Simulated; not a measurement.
## AlFe3: parallel and opposed starts

Wanted: the moments of AlFe3 and the energy of each order that was tried.

Method: PBEsol; plane-wave spin-polarised DFT, collinear, PAW, self-consistent single point; PAW set soft_1.

## (1) Starting point

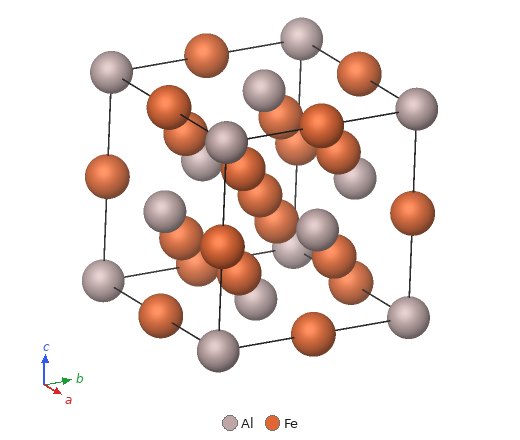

The cell as given, slightly off an axis (aluminium light grey, iron orange). This picture shows the conventional cell, with its axes. Some periodic images of atoms are drawn too.

## (2) Start 1: ferro +++

A self-consistent run from these starting moments shows which magnetic state they lead to.

All moments start parallel, the simplest order.

Input file input.yaml:

```yaml
crystal:
  lattice:
    - [0.0, 2.8871421494, 2.8871421494]
    - [2.8871421494, 0.0, 2.8871421494]
    - [2.8871421494, 2.8871421494, 0.0]
  atoms:
    - { symbol: Al, position: [0.0, 0.0, 0.0] }
    - { symbol: Fe, position: [0.5, 0.5, 0.5], spin: 2.8 }
    - { symbol: Fe, position: [0.25, 0.25, 0.25], spin: 2.8 }
    - { symbol: Fe, position: [0.75, 0.75, 0.75], spin: 2.8 }
magnetization:
  spin_polarized: true
kpoints:
  mp_grid: { grid: [12, 12, 12] }
hamiltonian:
  xc: pbesol
  pseudopotentials: { kind: paw, paw: { folder: soft_1 }, xc_functional: pbe }
scf:
  occupations: { method: fermi_dirac, width: 0.1 }
  lower_state_search: "off"
checkpoint:
  write: ground.run
  compress: false
  write_wavefunctions: false
  write_every: 100000
output:
  write_density: true
  write_potential: true
  elf: true
  volumetric_format: npy
```

On the command line:

```console
$ dft run input.yaml --threads 4 --pin off --max-ram 8192MiB --backend cpu --events-out ev --progress --plain --runs-dir out
```

Numbers of over 12 decimals in the logs are rounded to 6 here.

The program printed:

```text
Engine: dft, aarch64-unknown-linux-gnu
Pseudopotentials: kind: paw
Pseudopotential: Al, paw, valence charge 3, recommended cutoff 420 eV (normal), soft_1/Al.paw
Pseudopotential: Fe, paw, valence charge 16, recommended cutoff 420 eV (normal), soft_1/Fe.paw
Functional definition: PBEsol
  exchange = pbesol_x
  correlation = pbesol_c
Crystal: 4 atoms, lattice volume = 48.132 Å³
Basis set: ecut = 420 eV, 941 PW (Γ)
Bands: 36, of which v1, the nominal top of the filled ones, is band 26 counted from 1 (25 counted from 0)
Symmetry: 48 space group operations
Space group: Fm-3m (ITA 225), of the structure as read, at distance tolerance 3.6e-5 Å
Magnetic group: BNS 225.116 (UNI 1618), of the structure as read, at distance tolerance 3.6e-5 Å
k-points: 72 of 1728
Non-local potential: Al, projectors of the file, l = 0: 2, l = 1: 2, l = 2: 1
Non-local potential: Fe, projectors of the file, l = 0: 3, l = 1: 2, l = 2: 3, l = 3: 1
PAW form: soft (Blöchl's): semilocal exchange-correlation on the pseudo side does not see the compensation charge
PAW frozen core: Al, regenerated for the run's functional, and the local potential with it (the file was generated under x = pbe(κ = 0.804, μ = 0.219515), c = pbe(β = 0.066725))
PAW frozen core: Fe, regenerated for the run's functional, and the local potential with it (the file was generated under x = pbe(κ = 0.804, μ = 0.219515), c = pbe(β = 0.066725))
PAW one-centre angular grid: Al, 110 points (default); XC on 64 Gauss nodes
PAW one-centre angular grid: Fe, 590 points (default); XC on 64 Gauss nodes
Initial density: superposition of atomic densities (chi_scale 0.1, normalization cell)
Starting moments: Σ|m| = 8.4 μB on 3 of 4 sites
Initial wavefunctions: pseudopotential atomic-orbital guess
Functional: x = pbesol(κ = 0.804, μ = 0.123457), c = pbesol(β = 0.046)
iter 1 solved again at ethr=1.48e-3 eV; its pass at ethr=3.10e-3 eV (dr2=7.57e-1 eV) is discarded
SCF iter   1: F=—  HF=-13871.575085 eV  |F-HF|=—  |Δ(HF+E_count)|=         —  Δρ=5.47e-2 (↑5.47e-2 ↓3.52e-2)  dr2=7.61e-1  dr2_m=7.01e-1  M=6.697 μB ∫|m|=6.965 μB  β_m=0.30  ethr=1.48e-3  ⟨swp⟩=1.1  Hψ=24156  notcnv=0
preconditioner: auto → Kerker (q_TF=auto, 2.755 Å⁻¹)  [metal: Δε(μ)=0.003 eV  Ē_g=7.418 eV  σ=0.100 eV  W_gap=0.01  n_scr=14 (ndim 8)  ℏωp=27.8 eV  f_vac=0.000  D(μ)=4.03/eV (n_scr^D=58)]
spin=Collinear: Kerker preconditioning applied to the charge; magnetization (m = ρ↑ − ρ↓) channel mixes plain (no charge-response kernel on spin).
SCF iter   2: F=—  HF=-13871.715412 eV  |F-HF|=—  |Δ(HF+E_count)|=   1.40e-1  Δρ=3.54e-2 (↑3.54e-2 ↓2.75e-2)  dr2=4.03e-1  dr2_m=3.60e-1  M=6.608 μB ∫|m|=6.947 μB  β_m=0.30  ethr=1.48e-3  ⟨swp⟩=2.0  Hψ=6513  notcnv=0
SCF iter   3: F=—  HF=-13871.776684 eV  |F-HF|=—  |Δ(HF+E_count)|=   6.13e-2  Δρ=3.06e-2 (↑2.60e-2 ↓3.06e-2)  dr2=3.99e-1  dr2_m=2.75e-1  M=6.448 μB ∫|m|=6.862 μB  β_m=0.30  ethr=7.90e-4  ⟨swp⟩=2.0  Hψ=6972  notcnv=0  defer=89
SCF iter   4: F=—  HF=-13871.772481 eV  |F-HF|=—  |Δ(HF+E_count)|=   4.20e-3  Δρ=1.86e-2 (↑1.86e-2 ↓1.73e-2)  dr2=1.43e-1  dr2_m=1.20e-1  M=6.435 μB ∫|m|=6.879 μB  β_m=0.30  ethr=7.83e-4  ⟨swp⟩=2.0  Hψ=6364  notcnv=0  defer=89
SCF iter   5: F=—  HF=-13871.785362 eV  |F-HF|=—  |Δ(HF+E_count)|=   1.29e-2  Δρ=1.51e-2 (↑1.31e-2 ↓1.51e-2)  dr2=1.30e-2  dr2_m=8.23e-2  M=6.373 μB ∫|m|=6.855 μB  β_m=0.30  ethr=2.80e-4  ⟨swp⟩=2.1  Hψ=9196  notcnv=0  defer=171
SCF iter   6: F=—  HF=-13871.800314 eV  |F-HF|=—  |Δ(HF+E_count)|=   1.50e-2  Δρ=1.29e-2 (↑1.06e-2 ↓1.29e-2)  dr2=6.07e-3  dr2_m=5.97e-2  M=6.310 μB ∫|m|=6.822 μB  β_m=0.30  ethr=2.54e-5  ⟨swp⟩=1.9  Hψ=6276  notcnv=0  defer=171
SCF iter   7: F=—  HF=-13871.810575 eV  |F-HF|=—  |Δ(HF+E_count)|=   1.03e-2  Δρ=9.89e-3 (↑9.89e-3 ↓8.55e-3)  dr2=7.94e-4  dr2_m=3.74e-2  M=6.273 μB ∫|m|=6.803 μB  β_m=0.30  ethr=1.19e-5  ⟨swp⟩=2.0  Hψ=7470  notcnv=0  defer=171
SCF iter   8: F=—  HF=-13871.819602 eV  |F-HF|=—  |Δ(HF+E_count)|=   9.03e-3  Δρ=8.03e-3 (↑8.03e-3 ↓7.85e-3)  dr2=1.41e-3  dr2_m=2.74e-2  M=6.233 μB ∫|m|=6.779 μB  β_m=0.30  ethr=1.56e-6  ⟨swp⟩=2.5  Hψ=8327  notcnv=0  defer=171
SCF iter   9: F=—  HF=-13871.824577 eV  |F-HF|=—  |Δ(HF+E_count)|=   4.98e-3  Δρ=6.42e-3 (↑6.28e-3 ↓6.42e-3)  dr2=4.04e-5  dr2_m=1.78e-2  M=6.206 μB ∫|m|=6.762 μB  β_m=0.30  ethr=1.56e-6  ⟨swp⟩=2.0  Hψ=6961  notcnv=0  defer=171
[...]
spin-set hold released at iteration 14 (site moments contracting): the magnetisation degrees of freedom join the quasi-Newton model from the next iteration; the mixer history was flushed
SCF iter  15: F=—  HF=-13871.832743 eV  |F-HF|=—  |Δ(HF+E_count)|=   4.05e-4  Δρ=2.68e-3 (↑2.68e-3 ↓1.99e-3)  dr2=3.79e-4  dr2_m=2.34e-3  M=6.111 μB ∫|m|=6.689 μB  β_m=0.65  ethr=7.92e-8  ⟨swp⟩=2.0  Hψ=8582  notcnv=0  defer=171
SCF iter  16: F=—  HF=-13871.834350 eV  |F-HF|=—  |Δ(HF+E_count)|=   1.61e-3  Δρ=5.48e-3 (↑1.91e-3 ↓5.48e-3)  dr2=1.99e-2  dr2_m=3.21e-3  M=6.073 μB ∫|m|=6.658 μB  β_m=0.23  ethr=7.92e-8  ⟨swp⟩=2.9  Hψ=9350  notcnv=0  defer=171  recentre
SCF iter  17: F=—  HF=-13871.833207 eV  |F-HF|=—  |Δ(HF+E_count)|=   1.14e-3  Δρ=1.87e-3 (↑1.87e-3 ↓1.64e-3)  dr2=2.45e-5  dr2_m=1.35e-3  M=6.092 μB ∫|m|=6.671 μB  β_m=0.62  ethr=7.92e-8  ⟨swp⟩=2.7  Hψ=9358  notcnv=0  defer=171
SCF iter  18: F=—  HF=-13871.833737 eV  |F-HF|=—  |Δ(HF+E_count)|=   5.30e-4  Δρ=1.92e-4 (↑1.92e-4 ↓1.90e-4)  dr2=5.18e-5  dr2_m=2.18e-6  M=6.050 μB ∫|m|=6.626 μB  β_m=0.53  ethr=4.80e-8  ⟨swp⟩=2.8  Hψ=9790  notcnv=0  defer=171
SCF iter  19: F=—  HF=-13871.833733 eV  |F-HF|=—  |Δ(HF+E_count)|=   3.94e-6  Δρ=1.09e-4 (↑1.09e-4 ↓6.46e-5)  dr2=9.21e-6  dr2_m=6.42e-7  M=6.050 μB ∫|m|=6.626 μB  β_m=0.46  ethr=4.80e-8  ⟨swp⟩=2.5  Hψ=8351  notcnv=0  defer=171
SCF iter  20: F=—  HF=-13871.833732 eV  |F-HF|=—  |Δ(HF+E_count)|=   4.31e-7  Δρ=4.04e-5 (↑3.68e-5 ↓4.04e-5)  dr2=2.22e-6  dr2_m=9.61e-8  M=6.050 μB ∫|m|=6.625 μB  β_m=0.71  ethr=1.81e-8  ⟨swp⟩=2.3  Hψ=6782  notcnv=0  defer=171
iter 21 met the thresholds in force, and the SCF goes on: an eigenvalue changes by 0.58 meV, over its tolerance of 0.50 meV (output.eigenvalues, Limitations)
SCF iter  21: F=-13871.833733 eV  HF=-13871.833733 eV  |F-HF|=9.24e-9  |Δ(HF+E_count)|=   3.34e-8  Δρ=3.91e-6 (↑3.86e-6 ↓3.91e-6)  dr2=1.65e-8  dr2_m=1.24e-9  M=6.050 μB ∫|m|=6.625 μB  β_m=0.79  ethr=1.96e-10  ⟨swp⟩=6.0  Hψ=15368  notcnv=0
SCF iter  22: F=-13871.833732 eV  HF=-13871.833733 eV  |F-HF|=2.03e-7  |Δ(HF+E_count)|=   1.88e-8  Δρ=1.37e-5 (↑6.67e-6 ↓1.37e-5)  dr2=2.16e-7  dr2_m=6.23e-9  M=6.050 μB ∫|m|=6.625 μB  β_m=0.89  ethr=3.23e-11  ⟨swp⟩=2.0  Hψ=8564  notcnv=0  recentre
SCF iter  23: F=-13871.833733 eV  HF=-13871.833733 eV  |F-HF|=1.46e-9  |Δ(HF+E_count)|=   1.08e-8  Δρ=1.66e-6 (↑6.06e-7 ↓1.66e-6)  dr2=2.01e-9  dr2_m=2.24e-10  M=6.050 μB ∫|m|=6.625 μB  ethr=3.23e-11  ⟨swp⟩=1.0  Hψ=12531  notcnv=0
SCF 1 converged in 23 iterations: F = -13871.833733 eV  dr2 = 2.01e-9
  greatest PAW one-centre occupation: 1.001 electrons in one spin orbital (limit 2), on the Fe atom at site 1 (counted from 0), in its partial waves of l = 1
SCF converged after 23 iterations
an eigenvalue changed by more than its tolerance at an iteration that met the thresholds in force, so the SCF went on 1 time: the last check found none over its tolerance
Magnetization: 6.0496 μB (28.5248 up, 22.4752 down)
Absolute magnetization: 6.6253 μB (∫|ρ↑−ρ↓|, with the PAW one-centre terms)
Spin contamination: 0.1314 ħ² per cell (⟨S²⟩ above its minimum at these occupations)
Per-site moments (μB) at R_I (Å): [(-0.079003, 1.031390), (2.407061, 1.031390), (1.941210, 1.031390), (1.941210, 1.031390)]
Free energy (F): -13871.833733 eV
Harris-Foulkes:  -13871.833733 eV  (|F-HF|=1.46e-9)
Internal energy: -13871.707811 eV  (E = F + TS)
E sigma→0 (E₀):  -13871.770772 eV
Entropy (-TS):   -0.125922 eV (-31.480 meV/atom)
Fermi energy:    15.507575 eV
--- Per-component energies (eV) ---
  E_band       = -741.362794
  E_kinetic    = 1017.322758
  E_local      = -7614.599268  (includes V_loc(G=0)·N_el)
  E_nonlocal   = 884.267690
  E_hartree    = 3202.128157
  E_xc         = -367.984572
  E_vxc        = -455.705264  (∫ρ·V_xc dr)
  E_paw        = -4509.449038  (= ΣΔE_a)
  E_vpaw       = -976.901966  (= ΣTr[D̂ρ^β])
  E_aug_tail   = -0.002985  (compensation charges beyond the density's cutoff)
  E_ewald      = -6483.947300
  E_core_change = 0.556745  (= ΣΔE_core)
  E_smearing   = -0.125922  (= −TS)
  E_closure    = 0.000000  (closes the sum)
  Σ components = -13871.833733   (vs F -13871.833733, Δ=0.00e0)
--- Band table (eV; the first three rows and the last of 144) ---
  k-point 0 ↑: bands = [... 22 lower, 14.4016, 14.5858, 14.5858, 14.5858, 14.9240, 14.9240, 20.9872, 20.9872, ... 6 higher]
  k-point 1 ↑: bands = [... 22 lower, 14.3900, 14.4918, 14.5232, 14.5232, 14.9412, 14.9412, 19.7879, 20.6392, ... 6 higher]
  k-point 2 ↑: bands = [... 22 lower, 14.3032, 14.3032, 14.4313, 14.4313, 14.9566, 14.9566, 18.3424, 20.2705, ... 6 higher]
  k-point 71 ↓: bands = [... 22 lower, 15.2841, 15.8404, 16.6974, 16.6974, 16.8064, 16.8277, 17.3939, 17.3978, ... 6 higher]
```

The job ended after 8.1 s (4 threads of Arm Neoverse V1, shared host; peak memory 0.45 GiB; 31 s of CPU time).

In the SCF lines HF is the Harris–Foulkes energy and dr2 the Hartree energy of the density residual, in eV; the loop may stop once dr2 is under the threshold and the program's other checks hold. Hψ counts applications of the Hamiltonian.

Site moment by atom:

| atom | site moment (μB) |
| --- | --- |
| Al1 | -0.08 |
| Fe2 | 2.41 |
| Fe3 | 1.94 |
| Fe4 | 1.94 |

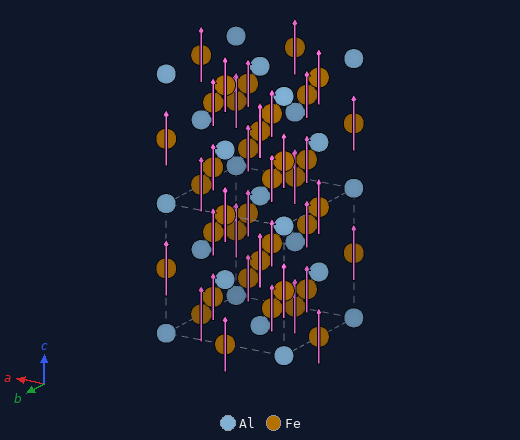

Site moment as arrows, the longest 2.41 μB. Up and down stand for the sign. Arrows give size and sign along the axis of quantisation, drawn up and down the page. 1×1×2 conventional cells are drawn. Some periodic images of atoms are drawn too.

The run ends ferromagnetic, with moments up to 2.41 μB.

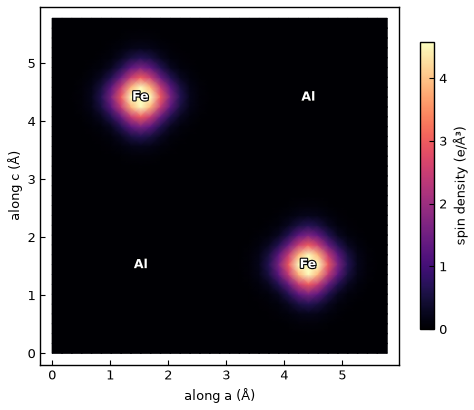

Spin density in the ac plane of the conventional cell at fractional y = 0.000, with atoms of Al and Fe within 0.2 Å of it. The map starts off the cell's origin, so that atoms lie inside it.

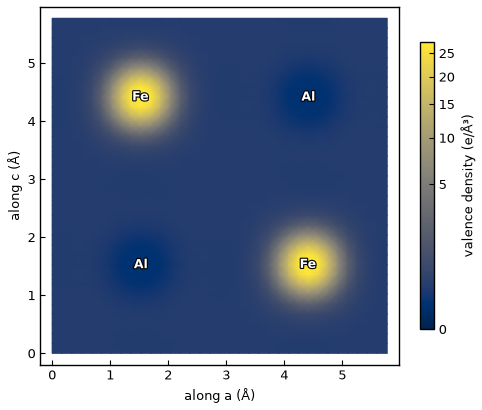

Valence density in the ac plane of the conventional cell at fractional y = 0.000, with atoms of Al and Fe within 0.2 Å of it. It is the smooth field of the valence electrons, not physical close to the nuclei. The map starts off the cell's origin, so that atoms lie inside it. The colour scale is stretched toward low values.

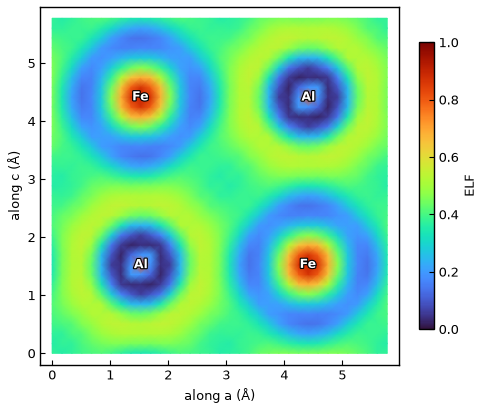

ELF in the ac plane of the conventional cell at fractional y = 0.000, with atoms of Al and Fe within 0.2 Å of it. It is the smooth field of the valence electrons, not physical close to the nuclei. The map starts off the cell's origin, so that atoms lie inside it.

## (3) Run 2 (ferri +−−)

Now an order with opposed moments, at the same cutoff and smearing.

input.yaml, the sections that differ from step 2:

```yaml
crystal:
  lattice:
    - [0.0, 2.8871421494, 2.8871421494]
    - [2.8871421494, 0.0, 2.8871421494]
    - [2.8871421494, 2.8871421494, 0.0]
  atoms:
    - { symbol: Al, position: [0.0, 0.0, 0.0] }
    - { symbol: Fe, position: [0.5, 0.5, 0.5], spin: 2.8 }
    - { symbol: Fe, position: [0.25, 0.25, 0.25], spin: -2.8 }
    - { symbol: Fe, position: [0.75, 0.75, 0.75], spin: -2.8 }
# magnetization, kpoints, hamiltonian, scf, checkpoint: as in step 2
# output: removed
```

The program printed:

```text
[...]
Crystal: 4 atoms, lattice volume = 48.132 Å³
Basis set: ecut = 420 eV, 941 PW (Γ)
Bands: 36, of which v1, the nominal top of the filled ones, is band 26 counted from 1 (25 counted from 0)
Symmetry: 48 space group operations
[...]
k-points: 72 of 1728
[...]
Starting moments: Σ|m| = 8.4 μB on 3 of 4 sites
[...]
SCF iter   1: F=—  HF=-13870.783794 eV  |F-HF|=—  |Δ(HF+E_count)|=         —  Δρ=7.69e-2 (↑7.69e-2 ↓6.86e-2)  dr2=3.03e0  dr2_m=1.63e0  M=-1.098 μB ∫|m|=6.631 μB  β_m=0.30  ethr=3.10e-3  ⟨swp⟩=4.7  Hψ=17875  notcnv=0  defer=32
[...]
SCF iter  28: F=—  HF=-13871.483383 eV  |F-HF|=—  |Δ(HF+E_count)|=   2.62e-2  Δρ=2.24e-2 (↑2.24e-2 ↓2.14e-2)  dr2=2.59e-2  dr2_m=1.92e-1  M=2.987 μB ∫|m|=3.153 μB  β_m=0.30  ethr=1.61e-5  ⟨swp⟩=1.9  Hψ=5447  notcnv=0  defer=188
[...]
spin-set hold released at iteration 28 (site moments' squared step at or under half its running peak, from the soft ceiling on): the magnetisation degrees of freedom join the quasi-Newton model from the next iteration; the mixer history was flushed
SCF iter  29: F=—  HF=-13871.502317 eV  |F-HF|=—  |Δ(HF+E_count)|=   1.89e-2  Δρ=2.33e-2 (↑1.67e-2 ↓2.33e-2)  dr2=4.59e-2  dr2_m=1.64e-1  M=3.020 μB ∫|m|=3.194 μB  β_m=0.65  ethr=1.61e-5  ⟨swp⟩=2.0  Hψ=6917  notcnv=0  defer=188
[...]
SCF iter  64: F=—  HF=-13871.604734 eV  |F-HF|=—  |Δ(HF+E_count)|=   3.31e-2  Δρ=1.53e-2 (↑1.43e-2 ↓1.53e-2)  dr2=2.38e-2  dr2_m=9.08e-2  M=3.833 μB ∫|m|=4.144 μB  ethr=1.96e-6  ⟨swp⟩=1.0  Hψ=14567  notcnv=0
[...]
iteration 64: the SCF's residuals had fallen too slowly under its mixing. It goes on by minimising its free energy, and can end on another state than longer mixing would; under `scf.algorithm: density_mixing` no SCF does so, but by `scf.convergence.dm_fallback`
SCF iter  65: F=—  HF=-13871.841038 eV  |F-HF|=—  |Δ(HF+E_count)|=   2.36e-1  Δρ=6.80e-3 (↑6.28e-3 ↓6.80e-3)  dr2=5.02e-2  dr2_m=2.35e-3  M=5.967 μB ∫|m|=6.498 μB  ethr=1.96e-6  ⟨swp⟩=4.9  Hψ=39250  notcnv=0
[...]
SCF iter  69: F=-13871.833733 eV  HF=-13871.833733 eV  |F-HF|=1.91e-9  |Δ(HF+E_count)|=  7.64e-11  Δρ=7.67e-6 (↑7.67e-6 ↓6.16e-6)  dr2=4.84e-9  dr2_m=1.99e-8  M=6.049 μB ∫|m|=6.625 μB  ethr=9.41e-12  ⟨swp⟩=1.0  Hψ=17659  notcnv=0
SCF 1 converged in 69 iterations: F = -13871.833733 eV  dr2 = 4.84e-9
[...]
SCF converged after 69 iterations
Magnetization: 6.0494 μB (28.5247 up, 22.4753 down)
Absolute magnetization: 6.6250 μB (∫|ρ↑−ρ↓|, with the PAW one-centre terms)
[...]
Per-site moments (μB) at R_I (Å): [(-0.078994, 1.031390), (2.407116, 1.031390), (1.941082, 1.031390), (1.941082, 1.031390)]
Free energy (F): -13871.833733 eV
[...]
Internal energy: -13871.707812 eV  (E = F + TS)
E sigma→0 (E₀):  -13871.770772 eV
Entropy (-TS):   -0.125921 eV (-31.480 meV/atom)
Fermi energy:    15.507525 eV
[...]
--- Band table (eV; the first three rows and the last of 144) ---
  k-point 0 ↑: bands = [... 22 lower, 14.4016, 14.5859, 14.5859, 14.5859, 14.9241, 14.9241, 20.9872, 20.9872, ... 6 higher]
  k-point 1 ↑: bands = [... 22 lower, 14.3900, 14.4919, 14.5233, 14.5233, 14.9413, 14.9413, 19.7879, 20.6392, ... 6 higher]
  k-point 2 ↑: bands = [... 22 lower, 14.3033, 14.3033, 14.4314, 14.4314, 14.9566, 14.9566, 18.3424, 20.2705, ... 6 higher]
  k-point 71 ↓: bands = [... 22 lower, 15.2841, 15.8403, 16.6973, 16.6973, 16.8064, 16.8277, 17.3939, 17.3977, ... 6 higher]
```

Run time: 38 s. Hardware: 4 threads; peak memory 0.91 GiB; 2.5 min of CPU time.

Site moment by atom:

| atom | site moment (μB) |
| --- | --- |
| Al1 | -0.08 |
| Fe2 | 2.41 |
| Fe3 | 1.94 |
| Fe4 | 1.94 |

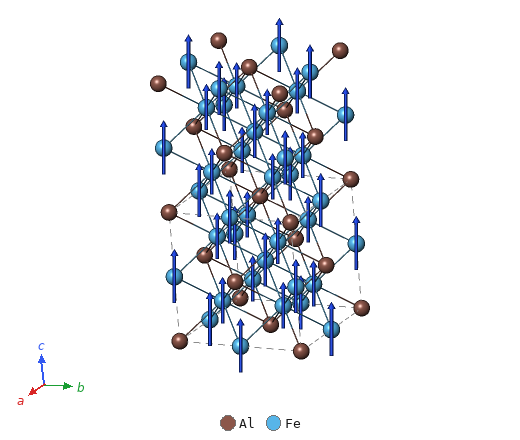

Site moment as arrows, the longest 2.41 μB. Up and down stand for the sign. Arrows give size and sign along the axis of quantisation, drawn up and down the page. 1×1×2 conventional cells are drawn. Some periodic images of atoms are drawn too.

The run ends ferromagnetic, with moments up to 2.41 μB; some typed moments turned over.

(Part 1 of 2 ends here.)

[Logs and program files are shortened in this print: banners, set-up blocks, solver, clock and traceback lines can be left out without a mark of their own.]

[Logs are printed without paths, hosts, clocks, repeated set-up lines and the standing remarks that a program may print on its own settings, such as how far it seeks lower states.]

[Hosts, paths, dates, database ids (printed as entryN), source tags and the programs' standing remarks are cut or masked in the printed files.]

[Where a cell is said to come from a database of computed structures, the database is the Materials Project.]
